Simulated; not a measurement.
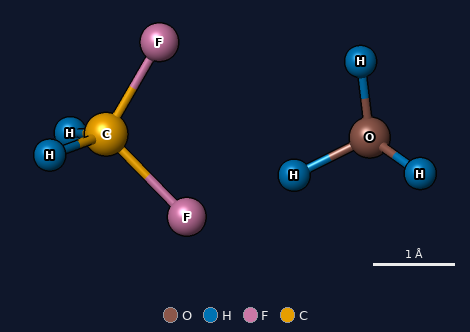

**Figure 1.** The input geometry (ball-and-stick view, seen on its broad side).

**CH₅F₂O (charge +1): geometry relaxation**

The run: geometry relaxation of CH₅F₂O, charge +1, SMILES [OH3+].FCF. Method and program: RKS PBE0-D4/def2-TZVP.

The program's output:
```
Functional definition: PBE0
  name "PBE0"
  cite "Adamo & Barone, J. Chem. Phys. 110, 6158 (1999) doi:10.1063/1.478522"
  cite "Perdew, Burke & Ernzerhof, Phys. Rev. Lett. 77, 3865 (1996) doi:10.1103/PhysRevLett.77.3865"
  parent pbe
  parameter a = 0.25
  parameter kappa = 0.804
  parameter beta = 0.06672455060314922
  exchange = (1 - a)*pbe_x(kappa = kappa, mu = beta*pi^2/3) + a*exact_x
  correlation = pbe_c(beta = beta)
863 factors; their error is unknown
mean field evaluation 1: about -8576.9800 eV, gradient 8.2e1 eV
mean field evaluation 2: about -8571.5930 eV, gradient 1.0e2 eV
mean field evaluation 4: about -8586.2651 eV, gradient 3.1e0 eV
mean field evaluation 8: about -8586.2792 eV, gradient 2.0e-2 eV
mean field evaluation 16: about -8586.2943 eV, gradient 3.2e-5 eV
mean field -8586.29433630 eV, -315.5404968599 hartree, gradient 3.2e-5 eV, S^2 0.000000; 0 other end points of the search recorded, 0 dependent functions left out
the calculation of the forces begins
reference -8586.29435755 eV, -315.5404976406 hartree; 18, 18 occupied and 136, 136 virtual orbitals, 863 factors
relax step   1: F+E_penalty+E_count = -8586.35285803 eV  Δ(F+E_penalty+E_count) = +0.000e0 eV  max|allowed force component| = 5.359e-1 eV/Å  Δτ_max = 0.0000 Å  (27 SCF iters, accepted)
these checks for a lower state are left out or cut short: starts, cluster_reference, orbital_swaps, neighbouring_geometries, increment
863 factors; their error is unknown
mean field -8586.33000333 eV, -315.5418075990 hartree, gradient 2.6e-5 eV, S^2 0.000000; 0 other end points of the search recorded, 0 dependent functions left out
[... from here on the field's lines of each further geometry are left out, up to the last ...]
relax step   2: F+E_penalty+E_count = -8586.38829108 eV  Δ(F+E_penalty+E_count) = -3.543e-2 eV  max|allowed force component| = 2.464e-1 eV/Å  Δτ_max = 0.0454 Å  (30 SCF iters, accepted)
relax step   3: F+E_penalty+E_count = -8586.39702637 eV  Δ(F+E_penalty+E_count) = -8.735e-3 eV  max|allowed force component| = 1.175e-1 eV/Å  Δτ_max = 0.0431 Å  (29 SCF iters, accepted)
relax step   4: F+E_penalty+E_count = -8586.39858427 eV  Δ(F+E_penalty+E_count) = -1.558e-3 eV  max|allowed force component| = 1.456e-1 eV/Å  Δτ_max = 0.0328 Å  (30 SCF iters, accepted)
relax step   5: F+E_penalty+E_count = -8586.39992997 eV  Δ(F+E_penalty+E_count) = -1.346e-3 eV  max|allowed force component| = 6.606e-2 eV/Å  Δτ_max = 0.0497 Å  (29 SCF iters, accepted)
relax step   6: F+E_penalty+E_count = -8586.40014396 eV  Δ(F+E_penalty+E_count) = -2.140e-4 eV  max|allowed force component| = 2.095e-2 eV/Å  Δτ_max = 0.0145 Å  (29 SCF iters, accepted)
relax step   7: F+E_penalty+E_count = -8586.40002100 eV  Δ(F+E_penalty+E_count) = +1.230e-4 eV  max|allowed force component| = 6.626e-2 eV/Å  Δτ_max = 0.0094 Å  (30 SCF iters, rejected (line search))
relax step   8: F+E_penalty+E_count = -8586.40021169 eV  Δ(F+E_penalty+E_count) = -6.773e-5 eV  max|allowed force component| = 1.172e-2 eV/Å  Δτ_max = 0.0046 Å  (32 SCF iters, accepted)
relax step   9: F+E_penalty+E_count = -8586.40026342 eV  Δ(F+E_penalty+E_count) = -5.173e-5 eV  max|allowed force component| = 5.815e-3 eV/Å  Δτ_max = 0.0115 Å  (30 SCF iters, accepted)
relax step  10: F+E_penalty+E_count = -8586.40029037 eV  Δ(F+E_penalty+E_count) = -2.695e-5 eV  max|allowed force component| = 1.605e-2 eV/Å  Δτ_max = 0.0189 Å  (29 SCF iters, accepted)
relax step  11: F+E_penalty+E_count = -8586.40030085 eV  Δ(F+E_penalty+E_count) = -1.048e-5 eV  max|allowed force component| = 8.250e-3 eV/Å  Δτ_max = 0.0047 Å  (31 SCF iters, accepted)
relax step  12: F+E_penalty+E_count = -8586.40030378 eV  Δ(F+E_penalty+E_count) = -2.930e-6 eV  max|allowed force component| = 5.383e-3 eV/Å  Δτ_max = 0.0025 Å  (32 SCF iters, accepted)
the calculation of the forces begins
reference -8586.34289659 eV, -315.5422814176 hartree; 18, 18 occupied and 136, 136 virtual orbitals, 863 factors
relax step  13: F+E_penalty+E_count = -8586.40030475 eV  Δ(F+E_penalty+E_count) = -9.653e-7 eV  max|allowed force component| = 8.583e-4 eV/Å  Δτ_max = 0.0010 Å  (32 SCF iters, accepted)
```

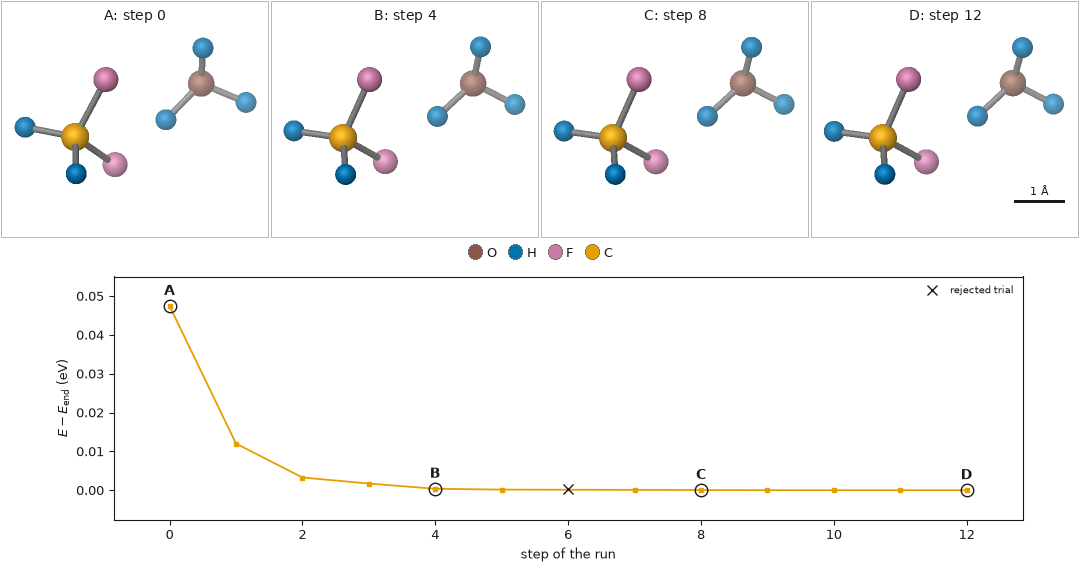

**Figure 2.** Frames of the relaxation (ball-and-stick view, seen at a tilt) above the curves, on which the letters mark them (the first geometry is step 0 here and step 1 in the log).

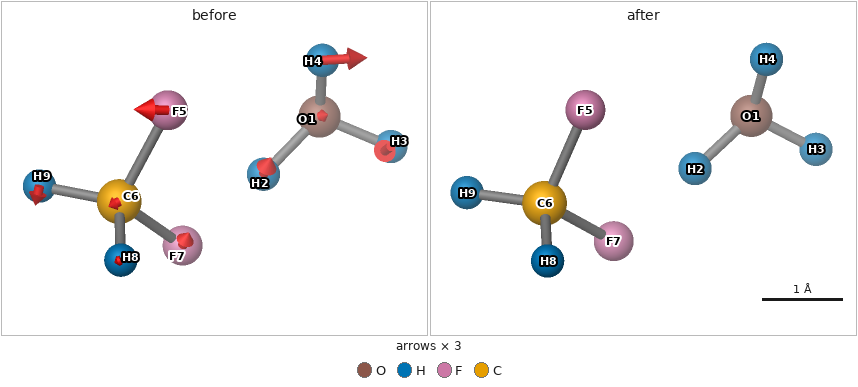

**Figure 3.** Before (left) and after (right) the relaxation, at one scale (ball-and-stick view, seen at a tilt). The red arrows give the displacements, magnified 3 times. Over 12 geometry steps the energy falls by 0.047 eV. The largest force component goes from 0.54 to 0.00086 eV/Å. The line search rejected the trial step at point 6 (counted from 0) and went back. H4 moves most after the best rigid fit: 0.19 Å. Largest moves by element: H 0.19 Å, F 0.15 Å, C 0.05 Å, O 0.04 Å. Distances before and after: O1–H2 1.052 → 1.030 Å, C6–F7 1.437 → 1.417 Å, C6–H8 1.108 → 1.088 Å, O1–H3 0.986 → 0.972 Å. Among the angles that change: H2–O1–H4 109.5° → 112.8°. (Atoms are counted from 1 in the order of the input.)

```
863 factors; their error is unknown
mean field -8586.34287549 eV, -315.5422806421 hartree, gradient 2.6e-5 eV, S^2 0.000000; 1 other end points of the search recorded, 0 dependent functions left out
the calculation of the forces begins
reference -8586.34289659 eV, -315.5422814176 hartree; 18, 18 occupied and 136, 136 virtual orbitals, 863 factors
Total energy: -8586.40032585 eV, -315.5443919038 hartree
Atom 0 at     0.056057    -0.121822    -1.826987 Å, force     0.000678    -0.000546     0.000507 eV/Å
Atom 1 at     0.316201     0.194949    -0.881766 Å, force     0.000022    -0.000203     0.000226 eV/Å
Atom 2 at     0.152370     0.559392    -2.514241 Å, force     0.000031     0.000765    -0.000858 eV/Å
Atom 3 at    -0.820037    -0.544096    -1.855281 Å, force    -0.000583    -0.000129     0.000289 eV/Å
Atom 4 at    -0.918841    -0.754983     0.963180 Å, force    -0.000614    -0.000310    -0.000619 eV/Å
Atom 5 at     0.057378    -0.029947     1.523231 Å, force     0.000284     0.000071     0.000580 eV/Å
Atom 6 at     0.717023     0.605476     0.442117 Å, force    -0.000381     0.000137     0.000316 eV/Å
Atom 7 at    -0.352886     0.763489     2.145223 Å, force     0.000243     0.000203    -0.000322 eV/Å
Atom 8 at     0.792634    -0.672458     2.004523 Å, force     0.000320     0.000011    -0.000120 eV/Å
Dipole moment:    -0.089662     0.213284    -0.965206 e Å
```

Trajectory as extended XYZ (Å, eV, eV/Å), 13 frames, from step=1 to step=13:
```
9
Properties=species:S:1:pos:R:3:forces:R:3 step=1 energy=-8586.35286
O     0.0899   -0.1341   -1.8064   -0.4763   0.3995   0.1892
H     0.4231    0.2285   -0.8773   -0.1599  -0.1782  -0.4550
H    -0.0128    0.5791   -2.4800    0.1082  -0.4469   0.3949
H    -0.7646   -0.6142   -1.6848    0.5359   0.2557  -0.1180
F    -0.9404   -0.6928    0.8256    0.3876   0.2600   0.2140
C     0.0412   -0.0312    1.4741    0.2110   0.1488   0.2644
F     0.7989    0.6305    0.4484   -0.3811  -0.3523   0.3245
H    -0.3702    0.7677    2.1223    0.1904  -0.4610  -0.4439
H     0.7347   -0.7336    1.9781   -0.4158   0.3744  -0.3701
9
Properties=species:S:1:pos:R:3:forces:R:3 step=2 energy=-8586.38829
O     0.0842   -0.1309   -1.8088   -0.2237   0.2211   0.1516
H     0.3918    0.2215   -0.8780   -0.0535  -0.1045  -0.2464
H     0.0285    0.5729   -2.4856    0.0608  -0.1710   0.1378
H    -0.7742   -0.5939   -1.7242    0.2094   0.0576  -0.0634
F    -0.9332   -0.7053    0.8637    0.1306   0.0845   0.1066
C     0.0462   -0.0307    1.4892    0.1067   0.0866  -0.0906
F     0.7728    0.6190    0.4462   -0.1528  -0.1449   0.2059
H    -0.3624    0.7631    2.1207    0.0564  -0.1420  -0.1115
H     0.7461   -0.7157    1.9768   -0.1339   0.1126  -0.0899
9
Properties=species:S:1:pos:R:3:forces:R:3 step=3 energy=-8586.39703
O     0.0803   -0.1213   -1.8151   -0.0863   0.0351   0.0874
H     0.3697    0.2122   -0.8806    0.0014  -0.0289  -0.0762
H     0.0448    0.5827   -2.4855    0.0357   0.0041  -0.0169
H    -0.7667   -0.6005   -1.7661    0.0324  -0.0192  -0.0357
F    -0.9357   -0.7090    0.8977   -0.0144  -0.0143   0.0086
C     0.0499   -0.0286    1.4990    0.0217   0.0312  -0.1175
F     0.7586    0.6041    0.4454   -0.0080  -0.0144   0.0697
H    -0.3500    0.7664    2.1226   -0.0152   0.0305   0.0426
H     0.7490   -0.7060    1.9827    0.0327  -0.0242   0.0379
9
Properties=species:S:1:pos:R:3:forces:R:3 step=4 energy=-8586.39858
O     0.0748   -0.1178   -1.8263   -0.0228   0.0327   0.1237
H     0.3572    0.2047   -0.8868   -0.0069  -0.0257  -0.0710
H     0.0606    0.5877   -2.4954    0.0262   0.0186  -0.0190
H    -0.7729   -0.5955   -1.7979   -0.0033  -0.0266  -0.0244
F    -0.9325   -0.7192    0.9190    0.0045   0.0023   0.0343
C     0.0525   -0.0282    1.5108   -0.0126  -0.0058  -0.1456
F     0.7534    0.5953    0.4478   -0.0016  -0.0050   0.0383
H    -0.3487    0.7705    2.1291   -0.0175   0.0348   0.0322
H     0.7556   -0.6975    1.9997    0.0340  -0.0252   0.0315
9
Properties=species:S:1:pos:R:3:forces:R:3 step=5 energy=-8586.39993
O     0.0627   -0.1146   -1.8302   -0.0530   0.0244  -0.0661
H     0.3330    0.1948   -0.8877    0.0114   0.0100   0.0225
H     0.1029    0.5864   -2.5056   -0.0001  -0.0579   0.0599
H    -0.7953   -0.5759   -1.8377    0.0414   0.0222  -0.0079
F    -0.9236   -0.7421    0.9473    0.0201   0.0135   0.0088
C     0.0568   -0.0288    1.5192   -0.0261  -0.0261   0.0123
F     0.7430    0.5875    0.4469    0.0111   0.0116  -0.0252
H    -0.3517    0.7739    2.1304   -0.0013  -0.0004   0.0006
H     0.7721   -0.6812    2.0173   -0.0035   0.0028  -0.0051
9
Properties=species:S:1:pos:R:3:forces:R:3 step=6 energy=-8586.40014
O     0.0595   -0.1163   -1.8288   -0.0143  -0.0043  -0.0113
H     0.3285    0.1945   -0.8859    0.0084   0.0057   0.0183
H     0.1153    0.5790   -2.5067    0.0019  -0.0041   0.0048
H    -0.8032   -0.5668   -1.8416    0.0069   0.0035  -0.0028
F    -0.9199   -0.7460    0.9486    0.0064   0.0055   0.0007
C     0.0575   -0.0288    1.5195   -0.0139  -0.0167   0.0209
F     0.7396    0.5916    0.4463    0.0018   0.0067  -0.0176
H    -0.3541    0.7713    2.1325    0.0047  -0.0017  -0.0071
H     0.7765   -0.6784    2.0160   -0.0018   0.0053  -0.0061
9
Properties=species:S:1:pos:R:3:forces:R:3 step=7 energy=-8586.40002 accepted=F
O     0.0587   -0.1183   -1.8272   -0.0009  -0.0101  -0.0129
H     0.3294    0.1915   -0.8839    0.0004   0.0142   0.0222
H     0.1238    0.5750   -2.5061    0.0012   0.0006  -0.0016
H    -0.8082   -0.5601   -1.8419   -0.0007   0.0005  -0.0025
F    -0.9205   -0.7482    0.9493    0.0003  -0.0136   0.0205
C     0.0555   -0.0312    1.5201    0.0307   0.0663  -0.0201
F     0.7320    0.5970    0.4453    0.0091  -0.0125  -0.0205
H    -0.3529    0.7703    2.1332   -0.0180  -0.0275   0.0151
H     0.7823   -0.6761    2.0112   -0.0221  -0.0179  -0.0002
9
Properties=species:S:1:pos:R:3:forces:R:3 step=8 energy=-8586.40021
O     0.0590   -0.1171   -1.8277   -0.0021  -0.0023  -0.0060
H     0.3282    0.1940   -0.8843    0.0027   0.0042   0.0117
H     0.1194    0.5769   -2.5064    0.0008  -0.0016   0.0002
H    -0.8050   -0.5644   -1.8423   -0.0003   0.0008  -0.0022
F    -0.9200   -0.7467    0.9496   -0.0029  -0.0023  -0.0004
C     0.0569   -0.0293    1.5196    0.0018   0.0019   0.0011
F     0.7366    0.5940    0.4448   -0.0026  -0.0019  -0.0005
H    -0.3537    0.7703    2.1334    0.0011   0.0002  -0.0015
H     0.7784   -0.6778    2.0134    0.0015   0.0008  -0.0024
9
Properties=species:S:1:pos:R:3:forces:R:3 step=9 energy=-8586.40026
O     0.0589   -0.1184   -1.8275   -0.0046  -0.0021   0.0020
H     0.3236    0.1942   -0.8822    0.0012   0.0024  -0.0058
H     0.1295    0.5721   -2.5087    0.0038   0.0011   0.0026
H    -0.8083   -0.5592   -1.8477   -0.0003  -0.0014  -0.0006
F    -0.9211   -0.7487    0.9552    0.0040   0.0026   0.0021
C     0.0569   -0.0295    1.5207   -0.0056  -0.0031   0.0027
F     0.7292    0.5974    0.4431    0.0017   0.0014  -0.0031
H    -0.3521    0.7686    2.1376   -0.0010  -0.0003   0.0009
H     0.7832   -0.6765    2.0095    0.0008  -0.0006  -0.0008
9
Properties=species:S:1:pos:R:3:forces:R:3 step=10 energy=-8586.40029
O     0.0567   -0.1203   -1.8278   -0.0074   0.0062  -0.0093
H     0.3175    0.1942   -0.8817   -0.0012   0.0008  -0.0072
H     0.1461    0.5643   -2.5132   -0.0007  -0.0122   0.0161
H    -0.8165   -0.5491   -1.8555    0.0101   0.0057   0.0017
F    -0.9196   -0.7536    0.9626    0.0000  -0.0007   0.0010
C     0.0572   -0.0300    1.5234    0.0046   0.0033  -0.0057
F     0.7205    0.6021    0.4421   -0.0040  -0.0032   0.0048
H    -0.3523    0.7657    2.1430    0.0003  -0.0008  -0.0001
H     0.7902   -0.6733    2.0071   -0.0018   0.0009  -0.0012
9
Properties=species:S:1:pos:R:3:forces:R:3 step=11 energy=-8586.40030
O     0.0562   -0.1210   -1.8270   -0.0011   0.0002  -0.0083
H     0.3166    0.1945   -0.8814    0.0000   0.0006   0.0010
H     0.1500    0.5617   -2.5133   -0.0005  -0.0030   0.0034
H    -0.8185   -0.5461   -1.8555    0.0012   0.0013   0.0009
F    -0.9192   -0.7548    0.9632    0.0006   0.0002   0.0009
C     0.0573   -0.0300    1.5231    0.0010   0.0000   0.0002
F     0.7183    0.6035    0.4418    0.0014   0.0025   0.0001
H    -0.3526    0.7647    2.1437   -0.0007  -0.0011   0.0010
H     0.7918   -0.6725    2.0055   -0.0018  -0.0006   0.0007
9
Properties=species:S:1:pos:R:3:forces:R:3 step=12 energy=-8586.40030
O     0.0561   -0.1216   -1.8272    0.0030  -0.0018   0.0054
H     0.3162    0.1948   -0.8818   -0.0004  -0.0008  -0.0015
H     0.1517    0.5601   -2.5140    0.0007   0.0038  -0.0036
H    -0.8196   -0.5446   -1.8557   -0.0028  -0.0012   0.0006
F    -0.9190   -0.7550    0.9634    0.0003  -0.0001  -0.0002
C     0.0574   -0.0300    1.5234    0.0003   0.0013  -0.0006
F     0.7174    0.6049    0.4421   -0.0008  -0.0007   0.0000
H    -0.3528    0.7639    2.1448   -0.0001  -0.0001   0.0003
H     0.7924   -0.6724    2.0051   -0.0001  -0.0004  -0.0003
9
Properties=species:S:1:pos:R:3:forces:R:3 step=13 energy=-8586.40030
O     0.0561   -0.1218   -1.8270    0.0007  -0.0005   0.0005
H     0.3162    0.1949   -0.8818    0.0000  -0.0002   0.0002
H     0.1524    0.5594   -2.5142    0.0000   0.0008  -0.0009
H    -0.8200   -0.5441   -1.8553   -0.0006  -0.0001   0.0003
F    -0.9188   -0.7550    0.9632   -0.0006  -0.0003  -0.0006
C     0.0574   -0.0299    1.5232    0.0003   0.0001   0.0006
F     0.7170    0.6055    0.4421   -0.0004   0.0001   0.0003
H    -0.3529    0.7635    2.1452    0.0002   0.0002  -0.0003
H     0.7926   -0.6725    2.0045    0.0003   0.0000  -0.0001
```

The run was set up as follows.

The input:
```yaml
crystal:
  periodic: [false, false, false]
  atoms:
    - {symbol: O, position_ang: [0.089911, -0.134087, -1.806409]}
    - {symbol: H, position_ang: [0.423114, 0.228530, -0.877340]}
    - {symbol: H, position_ang: [-0.012798, 0.579142, -2.479999]}
    - {symbol: H, position_ang: [-0.764621, -0.614197, -1.684789]}
    - {symbol: F, position_ang: [-0.940377, -0.692790, 0.825650]}
    - {symbol: C, position_ang: [0.041157, -0.031234, 1.474060]}
    - {symbol: F, position_ang: [0.798930, 0.630504, 0.448424]}
    - {symbol: H, position_ang: [-0.370152, 0.767714, 2.122258]}
    - {symbol: H, position_ang: [0.734735, -0.733582, 1.978145]}
basis:
  gaussian: {orbitals: def2-TZVP}
total_charge: 1
hamiltonian: {xc: pbe0, dispersion: d4}
relax: {f_tol: 0.005, max_steps: 200}
```

Launched with:
```bash
dft run in.yaml --threads 4 --pin off --events-out ev --progress --plain --max-ram 9574MiB
```

Results in brief:

```json
{"quantity": "outcome", "value": "converged"}
{"quantity": "total energy", "value": "−8586.4003 eV"}
{"quantity": "mean-field energy", "value": "−8586.3429 eV"}
{"quantity": "dispersion energy", "value": "−0.0574 eV"}
{"quantity": "SCF solution under orbital rotations", "value": "stable"}
{"quantity": "largest force (length of the vector) at the end", "value": "0.001 eV/Å"}
{"quantity": "hardware", "value": "4 threads of Arm Neoverse V2, 23 GiB of memory available, shared host"}
{"quantity": "wall time", "value": "19 s (CPU time 67 s)"}
{"quantity": "peak memory", "value": "0.26 GiB"}
```
